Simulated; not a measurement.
# Single-point calculation of Si6O11 (charge +2)

The run: single-point calculation of Si6O11 (defect cell, 17 atoms in the cell, total charge +2). Method and program: DFT PBE+D3(BJ), scalar-relativistic, plane waves, PAW, PAW set soft_1, no spin polarisation.

The structure derives from an entry of the Crystallography Open Database. Figures and captions count atoms from 1; the log counts them from 0 in places.

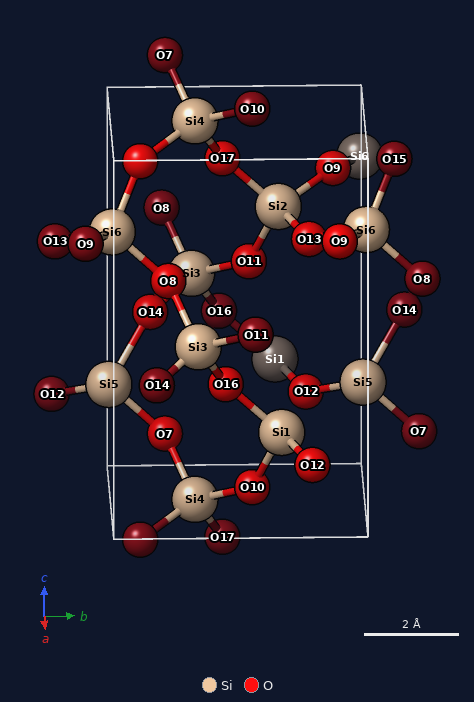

The structure (ball-and-stick view of the cell of the calculation, seen at an oblique angle; neighbours outside the cell are drawn fainter; atoms are numbered from 1 in the order of the input). Near neighbours in the crystal (not all of them lie inside the picture): Si has 3 O at 1.62 to 1.82 Å; Si has 4 O at 1.29 to 1.63 Å; O has 2 Si at 1.29 to 1.82 Å.

The input:
```yaml
crystal:
  lattice:
    - [-2.4573906087, 4.2563253884, 0.0]
    - [0.0, 0.0, 5.4210324304]
    - [7.3721718262, 4.2563253883, 0.0]
  atoms:
    - { symbol: Si, position: [0.7669799462, 0.6666666667, 0.2330200538] }
    - { symbol: Si, position: [0.2669799462, 0.6666666667, 0.7330200538] }
    - { symbol: Si, position: [0.9660401075, 0.3333333333, 0.5] }
    - { symbol: Si, position: [0.4660401075, 0.3333333333, 0.0] }
    - { symbol: Si, position: [0.2669799462, 0.0, 0.2669799462] }
    - { symbol: Si, position: [0.7669799462, 0.0, 0.7669799462] }
    - { symbol: O, position: [0.2730030153, 0.2203350802, 0.1370425925] }
    - { symbol: O, position: [0.7730030153, 0.2203350802, 0.6370425925] }
    - { symbol: O, position: [0.0690623811, 0.8870017469, 0.7949771961] }
    - { symbol: O, position: [0.6579346037, 0.5536684135, 0.0679802114] }
    - { symbol: O, position: [0.1579346037, 0.5536684135, 0.5679802114] }
    - { symbol: O, position: [0.0690623811, 0.7796649198, 0.2050228039] }
    - { symbol: O, position: [0.5690623811, 0.7796649198, 0.7050228039] }
    - { symbol: O, position: [0.0995782655, 0.1668553432, 0.425059053] }
    - { symbol: O, position: [0.6579346037, 0.1129982531, 0.9320197886] }
    - { symbol: O, position: [0.7730030153, 0.4463315865, 0.3629574075] }
    - { symbol: O, position: [0.2730030153, 0.4463315865, 0.8629574075] }
total_charge: 2
basis:
  ecutwfc: 420
kpoints:
  mp_grid: { grid: [4, 4, 2] }
hamiltonian:
  xc: pbe
  pseudopotentials: { kind: paw, paw: { folder: soft_1 } }
  dispersion: d3bj
scf:
  occupations: { method: gaussian, width: 0.05 }
output:
  forces: true
  stress: true
  eigenvalues: true
  write_density: true
  write_potential: true
  elf: true
  volumetric_format: npy
```

Machine: 4 threads of Arm Neoverse V2, 24 GiB of memory available, shared host.

Launched with:
```bash
dft run input.yaml --threads 4 --pin off --max-ram 8192MiB --backend cpu --events-out ev --progress --plain --runs-dir out
```

What the program printed:
```
Engine: dft, aarch64-unknown-linux-gnu
Pseudopotentials: kind: paw
Pseudopotential: Si, paw, valence charge 4, recommended cutoff 420 eV (normal), [file]
Pseudopotential: O, paw, valence charge 6, recommended cutoff 420 eV (normal), [file]
Functional definition: PBE
  parameter kappa = 0.804
  parameter beta = 0.06672455060314922
  exchange = pbe_x(kappa = kappa, mu = beta*pi^2/3)
  correlation = pbe_c(beta = beta)
Crystal: 17 atoms, lattice volume = 226.804 Å³
Basis set: ecut = 420 eV, 4427 PW (Γ), exchange–correlation on 72×80×120 points (8 copies of the dense FFT grid, shifted against one another)
Bands: 61, of which v1, the nominal top of the filled ones, is band 44 counted from 1 (43 counted from 0)
Symmetry: 1 space group operations
Space group: P1 (ITA 1), of the structure as read, at distance tolerance 6.1e-5 Å
k-points: 20 of 32 (time reversal used)
Non-local potential: Si, projectors of the file, l = 0: 2, l = 1: 2, l = 2: 1
Non-local potential: O, projectors of the file, l = 0: 2, l = 1: 2, l = 2: 1
PAW form: soft (Blöchl's): semilocal exchange-correlation on the pseudo side does not see the compensation charge
PAW one-centre angular grid: Si, 110 points (default); XC on 64 Gauss nodes
PAW one-centre angular grid: O, 110 points (default); XC on 64 Gauss nodes
Initial density: superposition of atomic densities (chi_scale 0.1, normalization cell, long waves kept (reshape's long-wave potential 0.28 eV rms))
Initial wavefunctions: pseudopotential atomic-orbital guess
Functional: x = pbe(κ = 0.804, μ = 0.2195149727645171), c = pbe(β = 0.06672455060314922)
SCF iter   1: F=—  HF=-10099.159787 eV  |F-HF|=—  |Δ(HF+E_count)|=         —  Δρ=1.81e-1  dr2=7.61e1  ethr=3.10e-3  ⟨swp⟩=6.8  Hψ=6142  notcnv=0  defer=54
preconditioner: auto → Resta (q_TF=auto, 2.330 Å⁻¹)  ε∞=2.7  [insulator: Δε(μ)=3.743 eV  Ē_g=17.845 eV  σ=0.050 eV  W_gap=1.00  n_scr=48 (ndim 8)  ℏωp=23.1 eV  f_vac=0.007  D(μ)=0.00/eV (n_scr^D=0)  ε∞_Penn≈2.7]
SCF iter   2: F=—  HF=-10078.364614 eV  |F-HF|=—  |Δ(HF+E_count)|=    2.08e1  Δρ=7.16e-2  dr2=1.25e1  ethr=3.10e-3  ⟨swp⟩=4.8  Hψ=3217  notcnv=0  defer=256
preconditioner: auto → Kerker (q_TF=auto, 2.330 Å⁻¹)  [metal: Δε(μ)=0.021 eV  Ē_g=15.540 eV  σ=0.050 eV  W_gap=0.23  n_scr=48 (ndim 8)  ℏωp=23.1 eV  f_vac=0.017 (ignored in choosing the arm: the first look at the density read no void)  D(μ)=9.43/eV (n_scr^D=70)]
SCF iter   3: F=—  HF=-10077.520970 eV  |F-HF|=—  |Δ(HF+E_count)|=   8.44e-1  Δρ=3.59e-2  dr2=3.71e0  ethr=3.10e-3  ⟨swp⟩=4.2  Hψ=2255  notcnv=0  defer=206
SCF iter   4: F=—  HF=-10077.241725 eV  |F-HF|=—  |Δ(HF+E_count)|=   2.79e-1  Δρ=1.91e-2  dr2=1.67e0  ethr=3.10e-3  ⟨swp⟩=2.8  Hψ=1179  notcnv=0  defer=211
SCF iter   5: F=—  HF=-10077.219813 eV  |F-HF|=—  |Δ(HF+E_count)|=   2.19e-2  Δρ=1.46e-2  dr2=1.36e0  ethr=1.90e-3  ⟨swp⟩=1.1  Hψ=1399  notcnv=0  defer=211
SCF iter   6: F=—  HF=-10077.184284 eV  |F-HF|=—  |Δ(HF+E_count)|=   3.55e-2  Δρ=7.66e-3  dr2=3.74e-1  ethr=1.55e-3  ⟨swp⟩=1.9  Hψ=1057  notcnv=0  defer=211
SCF iter   7: F=—  HF=-10077.173435 eV  |F-HF|=—  |Δ(HF+E_count)|=   1.08e-2  Δρ=1.64e-3  dr2=8.39e-3  ethr=4.25e-4  ⟨swp⟩=2.6  Hψ=1111  notcnv=0  defer=219
SCF iter   8: F=—  HF=-10077.174207 eV  |F-HF|=—  |Δ(HF+E_count)|=   7.72e-4  Δρ=7.90e-4  dr2=1.71e-3  ethr=9.53e-6  ⟨swp⟩=2.3  Hψ=1744  notcnv=0  defer=219
SCF iter   9: F=—  HF=-10077.174329 eV  |F-HF|=—  |Δ(HF+E_count)|=   1.22e-4  Δρ=2.63e-4  dr2=3.99e-4  ethr=1.95e-6  ⟨swp⟩=2.4  Hψ=1717  notcnv=0  defer=219
SCF iter  10: F=—  HF=-10077.174361 eV  |F-HF|=—  |Δ(HF+E_count)|=   3.24e-5  Δρ=1.25e-4  dr2=7.26e-5  ethr=4.53e-7  ⟨swp⟩=2.0  Hψ=1590  notcnv=0  defer=219
SCF iter  11: F=—  HF=-10077.174345 eV  |F-HF|=—  |Δ(HF+E_count)|=   1.60e-5  Δρ=7.26e-5  dr2=3.48e-5  ethr=8.25e-8  ⟨swp⟩=3.0  Hψ=2164  notcnv=0  defer=219
SCF iter  12: F=—  HF=-10077.174350 eV  |F-HF|=—  |Δ(HF+E_count)|=   4.95e-6  Δρ=2.15e-5  dr2=3.08e-6  ethr=3.96e-8  ⟨swp⟩=3.0  Hψ=1729  notcnv=0  defer=219
SCF iter  13: F=—  HF=-10077.174351 eV  |F-HF|=—  |Δ(HF+E_count)|=   3.82e-7  Δρ=9.40e-6  dr2=4.73e-7  ethr=3.50e-9  ⟨swp⟩=3.0  Hψ=1904  notcnv=0  defer=219
SCF iter  14: F=—  HF=-10077.174351 eV  |F-HF|=—  |Δ(HF+E_count)|=   3.68e-8  Δρ=7.50e-6  dr2=1.72e-7  ethr=1.14e-10  ⟨swp⟩=23.0  Hψ=12305  notcnv=0
SCF iter  15: F=-10077.174351 eV  HF=-10077.174351 eV  |F-HF|=7.03e-8  |Δ(HF+E_count)|=   3.93e-9  Δρ=4.27e-6  dr2=9.53e-8  ethr=1.14e-10  ⟨swp⟩=9.2  Hψ=7741  notcnv=0
SCF 1 converged in 15 iterations: F = -10077.174351 eV  dr2 = 9.53e-8
  greatest PAW one-centre occupation: 0.885 electrons in one spin orbital (limit 2), on the O atom at site 13 (counted from 0), in its partial waves of l = 0
```

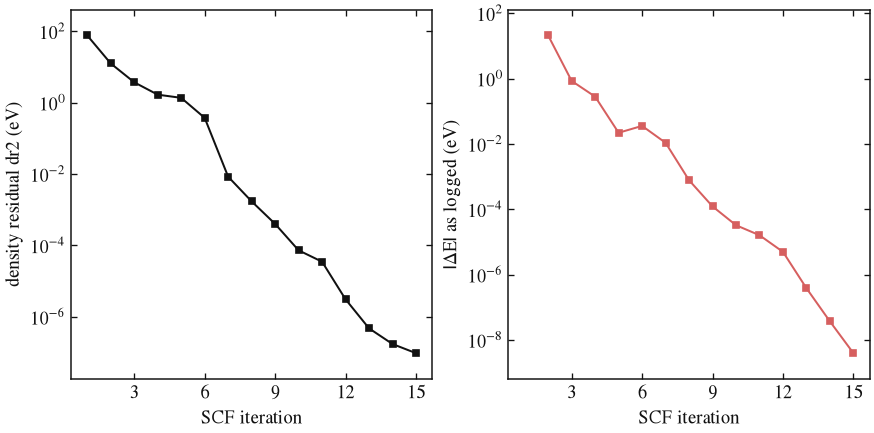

Convergence of the self-consistent field: density residual dr2 and size of the energy change against the SCF iteration. The residual falls at every step.

```
SCF converged after 15 iterations
Free energy (F): -10077.174351 eV
Harris-Foulkes:  -10077.174351 eV  (|F-HF|=7.03e-8)
Internal energy: -10077.156242 eV  (E = F + TS)
E sigma→0 (E₀):  -10077.165296 eV
Entropy (-TS):   -0.018109 eV (-1.065 meV/atom)
Fermi energy:    2.240394 eV
--- Per-component energies (eV) ---
  E_band       = -419.796139
  E_kinetic    = 2128.638046
  E_local      = -5707.171664  (includes V_loc(G=0)·N_el)
  E_nonlocal   = 707.439742
  E_hartree    = 2112.037757
  E_xc         = -1112.557907
  E_vxc        = -1273.592827  (∫ρ·V_xc dr)
  E_paw        = -4869.516275  (= ΣΔE_a)
  E_vpaw       = -499.194725  (= ΣTr[D̂ρ^β])
  E_aug_tail   = 0.009067  (compensation charges beyond the density's cutoff)
  E_ewald      = -3333.624497
  E_disp       = -2.410511  (pairwise vdW)
  E_smearing   = -0.018109  (= −TS)
  E_closure    = -0.000000  (closes the sum)
  E_deformation_potential = 22.871867  (in the stress; not in F)
  Σ components = -10077.174351   (vs F -10077.174351, Δ=0.00e0)
--- Forces (eV/Å), atoms counted from 1 ---
  atom   1  Si    -0.46093995     0.09674299    -2.57383594
  atom   2  Si     0.04513597    -0.18942309    -0.23128270
  atom   3  Si    19.02463155    -4.24432295    19.05675643
  atom   4  Si    -1.33241731    -0.70590324    -0.24009310
  atom   5  Si     2.29409071    -1.58030953     2.45550858
  atom   6  Si    -0.05579893     0.02510931     0.24112547
  atom   7  O      0.79756403     0.77094552    -0.90447365
  atom   8  O      0.71949802    -0.23842203    -0.03369760
  atom   9  O      0.02711880     0.13742938     0.02825162
  atom  10  O      0.57924931     0.65725792     1.23465249
  atom  11  O      0.14687559     0.18427973     0.66635555
  atom  12  O      0.33323912     0.53008934     0.81262341
  atom  13  O     -0.21421740     0.04103909     0.04273429
  atom  14  O    -22.67716080     6.65524212   -23.00493022
  atom  15  O      0.51896530     0.16156021     0.22916904
  atom  16  O     -0.07440147    -2.48720296     2.34403229
  atom  17  O      0.32862770     0.18589528    -0.12286162
  max |Σ_I F_I| component: 6.02e-5 eV/Å
--- Stress (GPa, compression-positive) ---
       13.101631      -3.498033       9.644889
       -3.498033       4.794268      -2.444389
        9.644906      -2.444376      13.715687
  P = ⅓ Tr σ = 10.5372 GPa (105.372 kbar)
--- Band table (eV; the first three rows and the last of 20) ---
  k-point 0: bands = ["-17.5939", "-16.9294", "-16.5999", "-16.2223", "-16.0058", "-15.4358", "-15.3060", "-15.0576", "-14.9199", "-14.7790", "-14.7042", "-6.3817", "-6.0603", "-5.6332", "-5.0403", "-3.8402", "-3.7849", "-3.2114", "-2.9493", "-2.9054", "-2.8043", "-2.3256", "-1.4305", "-1.2594", "-1.1615", "-0.8155", "-0.6478", "-0.4993", "-0.3135", "-0.1540", "-0.0088", "0.1112", "0.3363", "0.5495", "0.7179", "0.8252", "1.0073", "1.1409", "1.3096", "1.4554", "1.5155", "1.6939", "2.0005", "2.0615", "2.2124", "6.2475", "8.8326", "8.9941", "9.5937", "10.7610", "11.3090", "11.4722", "11.8405", "12.2839", "12.5468", "12.6792", "12.9662", "13.0826", "13.3155", "13.4370", "13.5830"]
  k-point 1: bands = ["-17.5674", "-17.0288", "-16.5476", "-16.1594", "-16.0286", "-15.4243", "-15.3039", "-15.0886", "-14.9241", "-14.7786", "-14.7056", "-6.3027", "-5.9666", "-5.6506", "-5.3633", "-3.8012", "-3.3815", "-3.2452", "-3.1344", "-2.8415", "-2.8177", "-2.4804", "-1.4843", "-1.3223", "-1.1340", "-0.8070", "-0.5271", "-0.3829", "-0.3194", "-0.1853", "0.0540", "0.1075", "0.3218", "0.5311", "0.6722", "0.7967", "1.0305", "1.0797", "1.2258", "1.4554", "1.5217", "1.7905", "1.9898", "2.0744", "2.2218", "6.2390", "8.5181", "9.5157", "9.9885", "10.1552", "11.2213", "11.4716", "11.9527", "12.0976", "12.1782", "12.6290", "12.8699", "13.1160", "13.3628", "13.6076", "13.7848"]
  k-point 2: bands = ["-17.5248", "-16.9690", "-16.6115", "-16.3271", "-15.8746", "-15.4964", "-15.4342", "-14.9771", "-14.8648", "-14.7784", "-14.6956", "-6.7751", "-5.8864", "-5.2157", "-4.9691", "-4.2063", "-3.6232", "-3.3245", "-2.9964", "-2.8290", "-2.6766", "-2.3903", "-1.5255", "-1.3726", "-1.1034", "-0.7978", "-0.6111", "-0.5079", "-0.2833", "-0.0699", "0.0534", "0.1604", "0.3061", "0.4713", "0.6674", "0.8285", "1.0146", "1.1287", "1.2172", "1.4302", "1.5436", "1.6985", "2.0506", "2.1348", "2.2592", "6.0979", "8.8679", "9.2775", "9.9489", "10.8111", "11.3126", "11.5964", "11.7710", "12.1021", "12.2899", "12.6753", "12.8366", "13.0494", "13.1028", "13.2876", "13.5851"]
  k-point 19: bands = ["-17.3921", "-17.1009", "-16.4853", "-15.9733", "-15.8921", "-15.8387", "-15.4688", "-15.0580", "-14.9541", "-14.8203", "-14.6918", "-6.6850", "-5.9439", "-5.1658", "-4.6410", "-4.2467", "-3.7515", "-3.3464", "-3.0422", "-2.9730", "-2.6245", "-2.5552", "-1.9123", "-1.2230", "-0.9748", "-0.7105", "-0.5551", "-0.5031", "-0.2539", "-0.1481", "0.1036", "0.2539", "0.2947", "0.6380", "0.7839", "0.7975", "0.9451", "1.0292", "1.4152", "1.5408", "1.6366", "1.7351", "1.9705", "2.0600", "2.4930", "5.7987", "8.7434", "8.9966", "11.0344", "11.2161", "11.3914", "11.6732", "11.7907", "12.3023", "12.4614", "12.5708", "12.6995", "12.8533", "13.1153", "13.3384", "13.6270"]
```

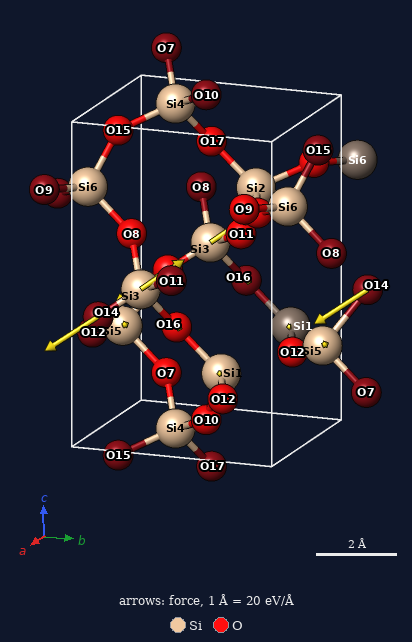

Forces on the atoms as yellow arrows (ball-and-stick view of the cell of the calculation, seen slightly off an axis; neighbours outside the cell are drawn fainter; atoms are numbered from 1 in the order of the input); the smallest are left out. The largest act on O14 (32.98 eV/Å); Si3 (27.26 eV/Å). The geometry is not a stationary point of this energy.

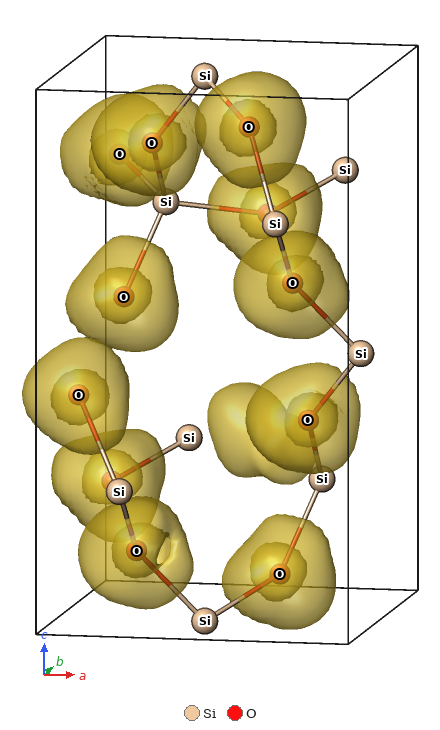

Isosurface of the ELF at 0.75 (yellow), seen slightly off an axis. Core shells and regions of very low density are left out. Sticks mark near contacts. The outline is the calculation cell. Values along the shortest contacts: Si–O (1.29 Å): the ELF peaks at about 0.80 between the atoms (inside overlapping PAW spheres, so only a guide) (a polar covalent bond). Core electrons are frozen (PAW), so the fields are smoothed inside the atomic spheres.

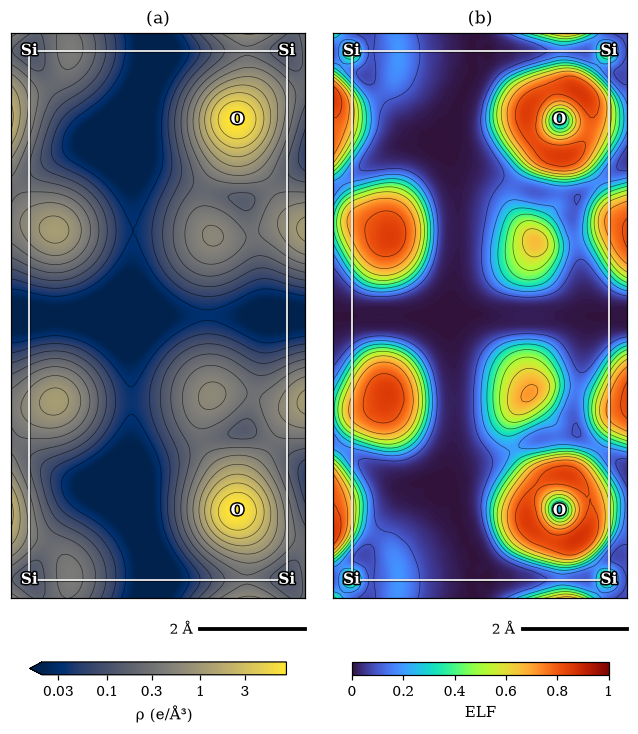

(a) valence charge density (pseudo); (b) electron localisation function on the (011) plane of the calculation cell. The section cuts through Si and O sites. Away from the nuclei the density in this plane falls to 0.006 e/Å³ at its lowest.

Key numbers:

- outcome: converged
- electrons treated: 88
- free energy: −10077.1744 eV
- Fermi energy: 2.240 eV
- gap on the k-point mesh: none (metallic)
- pressure: 10.54 GPa
- largest force (length of the vector): 32.981 eV/Å
- wall time: 11 s (CPU time 42 s)
- peak memory: 0.67 GiB
